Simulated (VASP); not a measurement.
# A few sheets of TiTe2: what the settings do to the work function, part 2 of 5

How far does the level below the vacuum of a few sheets of TiTe2 depend on the numerical settings, and how far on the functional?

VASP 6.6.1, plane waves and PAW; the level of theory is named at each step.

So far, highest filled level below the vacuum (eV): step 2 (the base run) 5.23.

**3. Another mesh, mesh points along a 3, k-mesh 3×3×1**

Level of this step: LDA, no spin polarisation; plane waves and PAW (Te, Ti) (VASP).

The mesh decides how well the Fermi level or the band edge is found.

Contents of INCAR:

```
SYSTEM = TiTe2
PREC = Normal
ENCUT = 350
EDIFF = 1E-06
NELM = 120
ISMEAR = 0
SIGMA = 0.05
LREAL = .FALSE.
ALGO = Normal
GGA = CA
NBANDS = 22
LASPH = .TRUE.
LORBIT = 11
LWAVE = .FALSE.
LCHARG = .FALSE.
NCORE = 4
IDIPOL = 3
LDIPOL = .TRUE.
DIPOL = 0.5 0.5 0.5
LVHAR = .TRUE.
LVACPOTAV = .TRUE.
```

Contents of POSCAR:

```
TiTe2
1.0
    3.7770000000      0.0000000000      0.0000000000
   -1.8885000000      3.2709779500      0.0000000000
    0.0000000000      0.0000000000     24.9133488000
Te Ti
4 2
Direct
    0.6666666670      0.3333333330      0.6989565690
    0.3333333330      0.6666666670      0.5618674600
    0.6666666670      0.3333333330      0.4381325400
    0.3333333330      0.6666666670      0.3010434310
    0.0000000000      0.0000000000      0.6304120140
    0.0000000000      0.0000000000      0.3695879860
```

Contents of KPOINTS:

```
Automatic mesh
0
Gamma
3 3 1
0 0 0
```

Potentials, in the order of the species: Te and Ti (PBE family, release 64).

Launch:

```
mpirun -np 4 vasp_std
```

The program printed:

```text
[banner, memory and clock lines left out]
running    4 mpi-ranks, on    1 nodes
 distrk:  each k-point on    4 cores,    1 groups
 distr:  one band on    4 cores,    1 groups

 POSCAR found type information on POSCAR TeTi
 POSCAR found :  2 types and       6 ions
 [... a notice as in an earlier step ...]

 LDA part: xc-table for (Slater(with rela. corr.)+CA(PZ))
 , standard interpolation
 POSCAR, INCAR and KPOINTS ok, starting setup
 FFT: planning ... GRIDC
 FFT: planning ... GRID_SOFT
 FFT: planning ... GRID
 WAVECAR not read
 entering main loop
       N       E                     dE             d eps       ncg     rms          rms(c)
DAV:   1     0.186530105866E+03    0.18653E+03   -0.82396E+03   132   0.800E+02
DAV:   2    -0.166193464525E+02   -0.20315E+03   -0.19454E+03   184   0.191E+02
DAV:   3    -0.392431078062E+02   -0.22624E+02   -0.22253E+02   184   0.711E+01
DAV:   4    -0.401904506638E+02   -0.94734E+00   -0.88702E+00   178   0.153E+01
DAV:   5    -0.402199373505E+02   -0.29487E-01   -0.29470E-01   194   0.291E+00    0.188E+01
DAV:   6    -0.412704167368E+02   -0.10505E+01   -0.62421E+01   184   0.396E+01    0.200E+01
DAV:   7    -0.374989763076E+02    0.37714E+01   -0.78597E+01   184   0.616E+01    0.120E+01
DAV:   8    -0.367555725804E+02    0.74340E+00   -0.39007E+00   140   0.931E+00    0.679E+00
DAV:   9    -0.359532100148E+02    0.80236E+00   -0.22056E+00   176   0.861E+00    0.266E+00
DAV:  10    -0.358719870793E+02    0.81223E-01   -0.16439E-01   190   0.221E+00    0.192E+00
DAV:  11    -0.358551997161E+02    0.16787E-01   -0.16208E-02   182   0.718E-01    0.146E+00
DAV:  12    -0.358357950077E+02    0.19405E-01   -0.81605E-02   178   0.181E+00    0.574E-01
DAV:  13    -0.358357995887E+02   -0.45810E-05   -0.90631E-03   174   0.542E-01    0.238E-01
DAV:  14    -0.358353188513E+02    0.48074E-03   -0.12080E-03   170   0.242E-01    0.143E-01
DAV:  15    -0.358353012438E+02    0.17608E-04   -0.25500E-04   144   0.754E-02    0.746E-02
DAV:  16    -0.358353873213E+02   -0.86078E-04   -0.71701E-04   176   0.149E-01    0.292E-02
DAV:  17    -0.358355138472E+02   -0.12653E-03   -0.14642E-04   170   0.800E-02    0.243E-02
DAV:  18    -0.358355983295E+02   -0.84482E-04   -0.41037E-05   132   0.203E-02    0.224E-02
DAV:  19    -0.358356319296E+02   -0.33600E-04   -0.27401E-05   184   0.282E-02    0.131E-02
DAV:  20    -0.358356726440E+02   -0.40714E-04   -0.73120E-06   132   0.137E-02    0.188E-02
DAV:  21    -0.358356945546E+02   -0.21911E-04   -0.14999E-05   170   0.253E-02    0.142E-02
DAV:  22    -0.358357098191E+02   -0.15264E-04   -0.93568E-07    94   0.514E-03    0.855E-03
DAV:  23    -0.358357266841E+02   -0.16865E-04   -0.30677E-06   110   0.996E-03    0.751E-03
DAV:  24    -0.358357325125E+02   -0.58284E-05   -0.18703E-06   110   0.969E-03    0.514E-03
DAV:  25    -0.358357362173E+02   -0.37048E-05   -0.26516E-07    74   0.249E-03    0.439E-03
DAV:  26    -0.358357367594E+02   -0.54204E-06   -0.54764E-08    66   0.118E-03
 [... a notice as in an earlier step ...]

   1 F= -.35835737E+02 E0= -.35827137E+02  d E =-.171991E-01
```

Elapsed: 3.2 s, on 4 MPI ranks of Intel Xeon 6975P-C (Granite Rapids), shared host; peak memory 0.45 GiB.

From OUTCAR (step 3):

```text
The static configuration has the point symmetry D_3d.

 Found      3 irreducible k-points:

   k-points           NKPTS =      3   k-points in BZ     NKDIM =      3   number of bands    NBANDS=     22

   NELECT =      32.0000    total number of electrons

 E-fermi :   0.2821

 k-point     1 :       0.0000    0.0000    0.0000
  band No.  band energies     occupation
    ...
      8      -1.2829      2.00000
      9      -1.2829      2.00000
     10      -1.2425      2.00000
     11      -1.2425      2.00000
     12      -0.1519      2.00000
     13       0.6999      0.00000
     14       0.6999      0.00000
     15       0.7059      0.00000
     16       0.7059      0.00000
     17       0.7361      0.00000
    ...

 k-point     2 :       0.3333    0.0000    0.0000
  band No.  band energies     occupation
    ...
     13      -1.2976      2.00000
     14      -0.6424      2.00000
     15      -0.5061      2.00000
     16      -0.3170      2.00000
     17       0.2669      1.33273
     18       0.4033      0.00061
     19       1.5463      0.00000
     20       1.5851      0.00000
     21       1.6220      0.00000
     22       1.8207      0.00000

  Total       -4.2421707     -4.2421707     -2.4237126      0.0000000      0.0000000     -0.0000000
  in kB      -22.0821833    -22.0821833    -12.6163868      0.0000000      0.0000000     -0.0000000
  external PRESSURE =     -18.9269178 kB  Pullay stress =       0.0000000 kB

 POSITION                                       TOTAL-FORCE (eV/Angst)
 -----------------------------------------------------------------------------------
      1.88850      1.09033     17.41335         0.000000      0.000000     -0.206500
     -0.00000      2.18065     13.99800        -0.000000      0.000000      0.504625
      1.88850      1.09033     10.91535         0.000000      0.000000     -0.504625
     -0.00000      2.18065      7.50000        -0.000000     -0.000000      0.206500
      0.00000      0.00000     15.70567         0.000000     -0.000000     -0.294151
      0.00000      0.00000      9.20767         0.000000      0.000000      0.294151
 -----------------------------------------------------------------------------------
    total drift:                                0.000000     -0.000000      0.000000

  FREE ENERGIE OF THE ION-ELECTRON SYSTEM (eV)
  ---------------------------------------------------
  free  energy   TOTEN  =       -35.8357367594 eV

  energy  without entropy=      -35.8185376731  energy(sigma->0) =      -35.82713722

 vacuum level on the upper side and lower side of the slab         5.514         5.514

 total charge
# of ion       s       p       d       tot
------------------------------------------
    1        1.389   1.998   0.031   3.417
    2        1.386   1.995   0.034   3.415
    3        1.386   1.995   0.034   3.415
    4        1.389   1.998   0.031   3.417
    5        0.380   0.575   2.411   3.366
    6        0.380   0.575   2.411   3.366
--------------------------------------------------
tot          6.310   9.135   4.952  20.397

[... 7 parts as in an earlier step ...]

[... 3 further parts left out ...]
```

Numbers from this step:

| Quantity | Value |
| --- | --- |
| free energy (TOTEN) | -35.84 eV |
| energy at zero smearing | -35.83 eV |
| Fermi energy | 0.2821 eV |
| vacuum levels | 5.514, 5.514 eV |
| work functions of the upper and lower face | 5.232, 5.232 eV |
| highest filled level below the vacuum | 5.232 eV |

Force by atom:

```csv
atom,x (eV/Å),y (eV/Å),z (eV/Å),size
Te1,0.000,0.000,-0.206,0.206
Te2,0.000,0.000,0.505,0.505
Te3,0.000,0.000,-0.505,0.505
Te4,0.000,0.000,0.206,0.206
Ti5,0.000,0.000,-0.294,0.294
Ti6,0.000,0.000,0.294,0.294
```

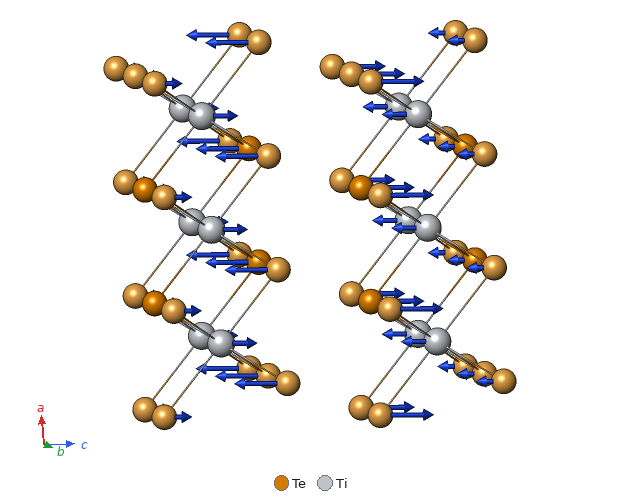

Force as arrows, the longest 0.505 eV/Å. 2×1×1 cells are drawn. Some periodic images of atoms are drawn too.

Against the base run its depth below the vacuum changes by +0.00 eV and the energy by +63.1 meV an atom.

**4. Another mesh, mesh points along a 6, k-mesh 6×6×1**

Edit INCAR of step 3 so:

```diff
@@ -15,3 +15,3 @@
 LCHARG = .FALSE.
-NCORE = 4
+KPAR = 4
 IDIPOL = 3
```

POSCAR is that of step 3.

Contents of KPOINTS:

```
Automatic mesh
0
Gamma
6 6 1
0 0 0
```

Launch:

```
mpirun -np 4 vasp_std
```

The program printed:

```text
[banner, memory and clock lines left out]
running    4 mpi-ranks, on    1 nodes
[...]
[... a notice as in an earlier step ...]

 LDA part: xc-table for (Slater(with rela. corr.)+CA(PZ))
 , standard interpolation
 POSCAR, INCAR and KPOINTS ok, starting setup
[...]
entering main loop
       N       E                     dE             d eps       ncg     rms          rms(c)
DAV:   1     0.179906179501E+03    0.17991E+03   -0.83468E+03   308   0.810E+02
DAV:   2    -0.183618137937E+02   -0.19827E+03   -0.19175E+03   422   0.190E+02
DAV:   3    -0.401763029603E+02   -0.21814E+02   -0.21185E+02   434   0.694E+01
DAV:   4    -0.409610605074E+02   -0.78476E+00   -0.77559E+00   414   0.143E+01
[...]
DAV:  24    -0.361856683292E+02   -0.12887E-05   -0.35319E-07   154   0.595E-03    0.634E-03
DAV:  25    -0.361856694584E+02   -0.11292E-05   -0.18862E-07   154   0.184E-03    0.443E-03
DAV:  26    -0.361856696383E+02   -0.17987E-06   -0.49839E-08   154   0.157E-03
 [... a notice as in an earlier step ...]

   1 F= -.36185670E+02 E0= -.36183944E+02  d E =-.345190E-02
```

Wall time 5.8 s (4 MPI ranks); peak memory 0.69 GiB.

Parts of OUTCAR (step 4):

```text
  Total       -4.1531809     -4.1531809     -3.1387098      0.0000000      0.0000000      0.0000000
  in kB      -21.6189561    -21.6189561    -16.3382313      0.0000000      0.0000000      0.0000000
  external PRESSURE =     -19.8587145 kB  Pullay stress =       0.0000000 kB

 POSITION                                       TOTAL-FORCE (eV/Angst)
 -----------------------------------------------------------------------------------
      1.88850      1.09033     17.41335         0.000000      0.000000     -0.334802
     -0.00000      2.18065     13.99800        -0.000000      0.000000      0.358063
      1.88850      1.09033     10.91535         0.000000     -0.000000     -0.358063
     -0.00000      2.18065      7.50000        -0.000000     -0.000000      0.334802
      0.00000      0.00000     15.70567        -0.000000      0.000000     -0.139951
      0.00000      0.00000      9.20767        -0.000000     -0.000000      0.139951
 -----------------------------------------------------------------------------------
    total drift:                                0.000000     -0.000000      0.000000

  FREE ENERGIE OF THE ION-ELECTRON SYSTEM (eV)
  ---------------------------------------------------
  free  energy   TOTEN  =       -36.1856696383 eV

  energy  without entropy=      -36.1822177351  energy(sigma->0) =      -36.18394369

[... 1 part as in an earlier step ...]

[... 2 further parts left out ...]
[key lines of the parts left out:]
E-fermi :   0.1833
```

Against the base run its depth below the vacuum changes by +0.06 eV and the energy by +3.7 meV an atom.

**5. Another mesh, mesh points along a 12, k-mesh 12×12×1**

INCAR is that of step 4.

POSCAR is that of step 4.

Contents of KPOINTS:

```
Automatic mesh
0
Gamma
12 12 1
0 0 0
```

Launch:

```
mpirun -np 4 vasp_std
```

The program printed:

```text
[... set-up lines as in an earlier step ...]
 entering main loop
       N       E                     dE             d eps       ncg     rms          rms(c)
DAV:   1     0.185486918658E+03    0.18549E+03   -0.83249E+03   836   0.808E+02
DAV:   2    -0.157846339700E+02   -0.20127E+03   -0.19330E+03  1138   0.195E+02
DAV:   3    -0.399819913800E+02   -0.24197E+02   -0.23104E+02  1130   0.706E+01
DAV:   4    -0.410052484011E+02   -0.10233E+01   -0.10167E+01  1186   0.163E+01
[...]
DAV:  23    -0.362131302237E+02   -0.10612E-04   -0.92042E-07   536   0.504E-03    0.163E-03
DAV:  24    -0.362131337338E+02   -0.35101E-05   -0.36137E-07   464   0.297E-03    0.175E-03
DAV:  25    -0.362131339029E+02   -0.16905E-06   -0.72068E-08   418   0.152E-03
 [... a notice as in an earlier step ...]

   1 F= -.36213134E+02 E0= -.36211667E+02  d E =-.293308E-02
```

Wall time 10 s (4 MPI ranks); peak memory 0.81 GiB.

Parts of OUTCAR (step 5):

```text
  Total       -4.5397424     -4.5397424     -2.6991497     -0.0000000      0.0000000      0.0000000
  in kB      -23.6311622    -23.6311622    -14.0501461     -0.0000000      0.0000000      0.0000000
  external PRESSURE =     -20.4374901 kB  Pullay stress =       0.0000000 kB

 POSITION                                       TOTAL-FORCE (eV/Angst)
 -----------------------------------------------------------------------------------
      1.88850      1.09033     17.41335         0.000000      0.000000     -0.278476
     -0.00000      2.18065     13.99800        -0.000000     -0.000000      0.291237
      1.88850      1.09033     10.91535         0.000000      0.000000     -0.291237
     -0.00000      2.18065      7.50000         0.000000     -0.000000      0.278476
      0.00000      0.00000     15.70567         0.000000      0.000000     -0.126504
      0.00000      0.00000      9.20767         0.000000     -0.000000      0.126504
 -----------------------------------------------------------------------------------
    total drift:                                0.000000     -0.000000      0.000000

  FREE ENERGIE OF THE ION-ELECTRON SYSTEM (eV)
  ---------------------------------------------------
  free  energy   TOTEN  =       -36.2131339029 eV

  energy  without entropy=      -36.2102008236  energy(sigma->0) =      -36.21166736

[... 1 part as in an earlier step ...]

[... 2 further parts left out ...]
[key lines of the parts left out:]
E-fermi :   0.2679
```

Against the base run its depth below the vacuum changes by -0.02 eV and the energy by -1.0 meV an atom.

**6. Side by side**

Times are for 4 MPI ranks of Intel Xeon 6975P-C (Granite Rapids), shared host. Results by setting:

```csv
no.,mesh points along a,highest filled level below the vacuum (eV),energy at zero smearing (eV),time,memory (GiB)
1,3,5.232,-35.83,3.2 s,0.45
2,6,5.295,-36.18,5.8 s,0.69
3,12,5.212,-36.21,10 s,0.81
```

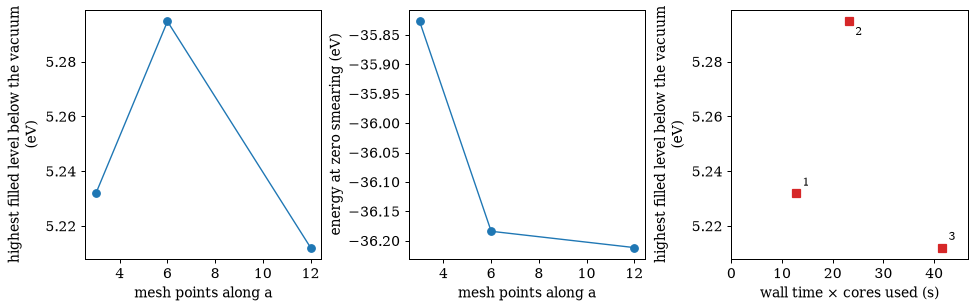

The series as plots; the last panel sets the first result against cost, with the runs numbered as in the table.

[end of part 2 of 5]

[Lines on the potential files, build, host, timing and source positions are cut from VASP's logs without a mark.]

[Logs are printed without paths, hosts, clocks, repeated set-up lines and the standing remarks that a program may print on its own settings, such as how far it seeks lower states.]

[Hosts, paths, dates, database ids (printed as entryN), source tags and the programs' standing remarks are cut or masked in the printed files.]

[Runs that stopped without an error message from VASP are left out.]

[In band tables of VASP the shares of atoms and orbitals are scaled to a sum of 1 inside the atoms' spheres.]
